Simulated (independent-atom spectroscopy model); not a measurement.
**TePt: spectra and optical constants from atomic data**

What would one expect for TePt? Wanted: its attenuation of X-rays, its core-loss edges, its fluorescence spectrum and its electron mean free paths.

The COD entry's cell or inner coordinates are ideal or old and differ from later refinements, so a difference from it is no clean test against experiment.

Method: independent atoms, textbook formulas over atomic cross sections; no chemical shifts or fine structure; level and line energies, yields and scattering factors come from tables; computed with independent-atom spectroscopy model, version 2.

## (1) Composition and density

| Item | Value |
| --- | --- |
| formula | TePt |
| density | 11.828 g/cm³ (from a deposited cell) |
| molar mass | 322.68 g/mol |
| atoms per volume | 44.1 per nm³ |

```csv
element,atoms (%),mass (%)
Te,50.0,39.5
Pt,50.0,60.5
```

## (2) Attenuation of hard X-rays

Model: mass attenuation by the mixture rule over the Elam, Ravel and Sieber tables (photoabsorption, coherent and incoherent scattering); narrow-beam half-value layer.

The inputs of this calculation:

```json
{
  "elements": ["Te", "Pt"],
  "counts": [1, 1],
  "density": 11.828,
  "photon_energy": [10, 17.48, 20, 30, 39.5, 50, 56.2, 59.54, 72.7, 300]
}
```

Units: density in g/cm³, photon_energy in keV.

The script writes no log. Its result record:

```text
{
  "status": "converged",
  "mass_attenuation [cm^2/g]": [127.82, 77.818, 55.044, 19.087, 16.21, 8.7322, 6.4204, 5.5178, 3.272, 0.28549],
  "half_value_layer [mm]": [0.0045847, 0.0075307, 0.010647, 0.030703, 0.036152, 0.06711, 0.091275, 0.10621, 0.1791, 2.0527],
  "photo_share [%]": [96.891, 97.146, 96.558, 93.968, 94.994, 93.146, 91.97, 91.309, 88.498, 63.392],
  "coherent_share [%]": [3.0691, 2.7621, 3.3035, 5.564, 4.4107, 5.6992, 6.4362, 6.8255, 8.3206, 7.7069],
  "incoherent_share [%]": [0.040006, 0.09174, 0.13833, 0.46815, 0.59514, 1.1547, 1.5941, 1.8654, 3.1818, 28.901]
}
```

With the share that passes 1 mm:

```
energy (keV)  μ/ρ (cm²/g)  μ (1/cm)  half-value layer (mm)  through 1 mm
       10.00          128      1510                0.00458       < 1e-13
       17.48         77.8       920                0.00753       < 1e-13
       20.00         55.0       651                 0.0106       < 1e-13
       30.00         19.1       226                 0.0307       1.6e-10
       39.50         16.2       192                 0.0362       4.7e-09
       50.00         8.73       103                 0.0671       3.3e-05
       56.20         6.42      75.9                 0.0913       5.0e-04
       59.54         5.52      65.3                  0.106        0.0015
       72.70         3.27      38.7                  0.179         0.021
       300.0        0.285      3.38                   2.05          0.71
```

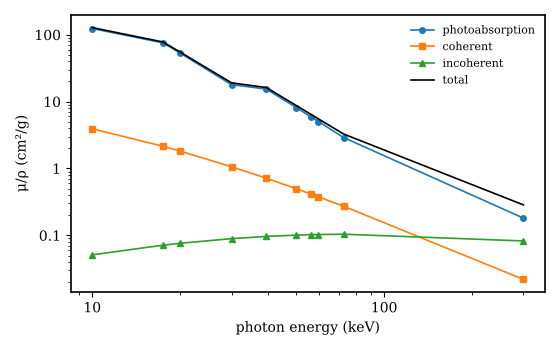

Mass attenuation by process at the energies asked; the lines only join the points, and edges between them don't show.

## (3) Core-loss edges

Model: core-loss signal of a thin specimen = atoms x partial cross section (first Born, Dirac-Hartree-Slater continuum), each subshell from its own tabulated edge; single scattering, no white lines; K, p, d and f edges from 35 to 3200 eV, the lower partner alone where a pair is split widely.

The inputs of this calculation:

```json
{
  "elements": ["Te", "Pt"],
  "counts": [1, 1],
  "density": 11.828,
  "beam_energy": 80,
  "collection_angle": 20,
  "window": 200
}
```

Units: density in g/cm³, beam_energy in keV, collection_angle in mrad, window in eV.

The script writes no log. Its result record:

```text
{
  "status": "converged",
  "edge_element": ["Te", "Pt", "Pt", "Te", "Pt", "Pt", "Te", "Te", "Pt"],
  "edge_name": ["N45", "O23", "N67", "N23", "N45", "N3", "M45", "M23", "M5"],
  "edge_energy [eV]": [40.4, 51.7, 71.2, 103.3, 314.6, 519.4, 573.0, 820.8, 2122.0],
  "edge_cross_section [b]": [1182600.0, 163170.0, 149580.0, 33921.0, 7904.6, 1982.1, 23371.0, 1990.2, 339.84],
  "edge_signal [% of strongest]": [100.0, 13.798, 12.649, 2.8685, 0.66843, 0.16761, 1.9763, 0.16829, 0.028738]
}
```

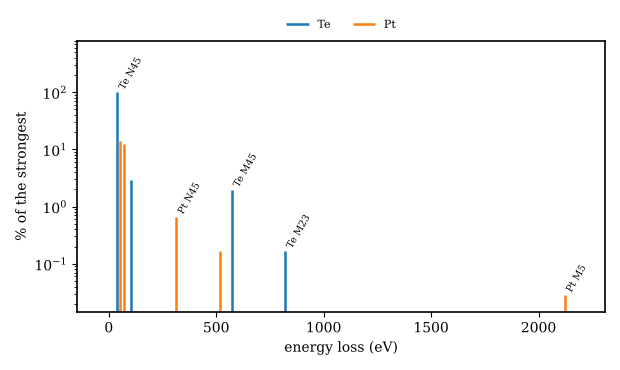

Stick spectrum (EELS), without widths or background.

## (4) XRF spectrum

Model: primary fluorescence of a thick sample under monochromatic X-rays (Sherman equation, cascade cross sections of xraylib); no secondary enhancement or detector response; lines over 1 keV and 0.3 percent, close pairs merged; depth is the 1/e depth of the way in and out.

The inputs of this calculation:

```json
{
  "elements": ["Te", "Pt"],
  "counts": [1, 1],
  "density": 11.828,
  "photon_energy": 20.216,
  "incidence_angle": 30,
  "take_off_angle": 60
}
```

Units: density in g/cm³, photon_energy in keV, incidence_angle in degrees, take_off_angle in degrees.

The script writes no log. Its result record:

```text
{
  "status": "converged",
  "line_element": ["Pt", "Pt", "Te", "Te", "Te", "Pt", "Pt", "Pt", "Pt", "Pt", "Pt", "Pt", "Pt", "Pt", "Pt", "Pt", "Pt"],
  "line_name": ["Ma1+2", "Mb", "La1+2", "Lb1", "Lb3+4", "Ll", "La2", "La1", "Ln", "Lb6", "Lb4", "Lb1", "Lb3", "Lb2+15", "Lg1", "Lg2", "Lg3"],
  "line_energy [keV]": [2.0498, 2.127, 3.7682, 4.0295, 4.1009, 8.2662, 9.3623, 9.4427, 9.975, 10.84, 10.854, 11.071, 11.235, 11.248, 12.942, 13.273, 13.361],
  "line_intensity [% of strongest]": [2.8177, 1.4631, 1.1823, 0.79762, 0.63714, 4.4112, 11.192, 100.0, 1.8845, 1.6464, 8.3096, 81.0, 10.229, 26.474, 14.385, 2.0286, 2.243],
  "line_depth [um]": [0.52518, 0.53402, 0.72468, 0.83775, 0.87051, 2.4302, 2.9999, 3.0409, 3.3081, 3.7295, 3.736, 3.8376, 3.913, 3.9189, 3.492, 3.6232, 3.1789]
}
```

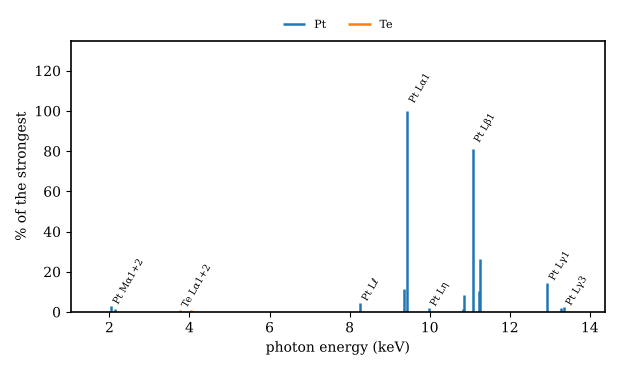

Stick spectrum (XRF); heights are relative areas.

## (5) Electron mean free paths

Model: electron mean free paths: inelastic by TPP-2M with the stated gap parameter, elastic and transport from Dirac partial-wave cross sections of free atoms, attenuation length as the inelastic path times 1 - 0.738 albedo.

The inputs of this calculation:

```json
{
  "elements": ["Te", "Pt"],
  "counts": [1, 1],
  "density": 11.828,
  "electron_energy": [106.0, 117.0, 200.0, 700.0, 1000.0, 1200.0, 1400.0, 8000.0],
  "valence_electrons": 16,
  "tpp_gap_parameter": 0.0
}
```

Units: density in g/cm³, electron_energy in eV, tpp_gap_parameter in eV.

The script writes no log. Its result record:

```text
{
  "status": "converged",
  "inelastic [nm]": [0.48087, 0.49079, 0.59746, 1.2848, 1.6621, 1.9036, 2.139, 8.6717],
  "elastic [nm]": [0.33381, 0.34198, 0.3834, 0.71276, 0.84393, 0.92007, 0.98978, 2.4865],
  "transport [nm]": [1.0339, 1.1056, 1.5763, 2.6341, 3.5561, 4.2781, 4.9992, 46.719],
  "albedo": [0.31745, 0.30745, 0.27485, 0.32784, 0.31851, 0.30794, 0.29965, 0.15655],
  "attenuation_length [nm]": [0.36821, 0.37944, 0.47627, 0.97391, 1.2714, 1.471, 1.6659, 7.6698],
  "plasmon_energy [eV]": 22.055
}
```

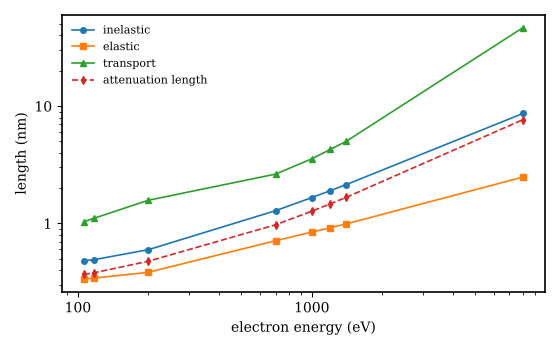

Mean free paths and the attenuation length against electron energy.

## (6) Summary of results

```
                               quantity                value
half-value layer at 10.00 and 300.0 keV  0.00458 and 2.05 mm
                    strongest loss edge     Te N45, 40.40 eV
            strongest fluorescence line    Pt Lα1, 9.443 keV
                     depth of that line              3.04 μm
              inelastic path at 1000 eV              1.66 nm
               attenuation length there              1.27 nm
           free-electron plasmon energy              22.1 eV
```

In words: Photoabsorption leads over the whole range asked. In the loss spectrum the strongest is Te N45 at 40.40 eV; Te gives 79 % of the summed signal with 50 % of the atoms. Te N45 and Pt O23 lie only 11 eV apart and may overlap. Giant resonances, which reshape such edges, are outside the model. In the fluorescence the strongest is Pt Lα1 at 9.443 keV; Pt gives 99 % of the summed signal with 50 % of the atoms. Pt Lβ1 follows closely at 81 %. At 1000 eV, 95 % of a signal at normal exit comes from the top 3.8 nm (three attenuation lengths). Above that the inelastic path grows about as energy to the power 0.79. With the gap parameter at zero the paths are too short if the compound is an insulator. These are estimates from free-atom data; close to edges a real sample differs.
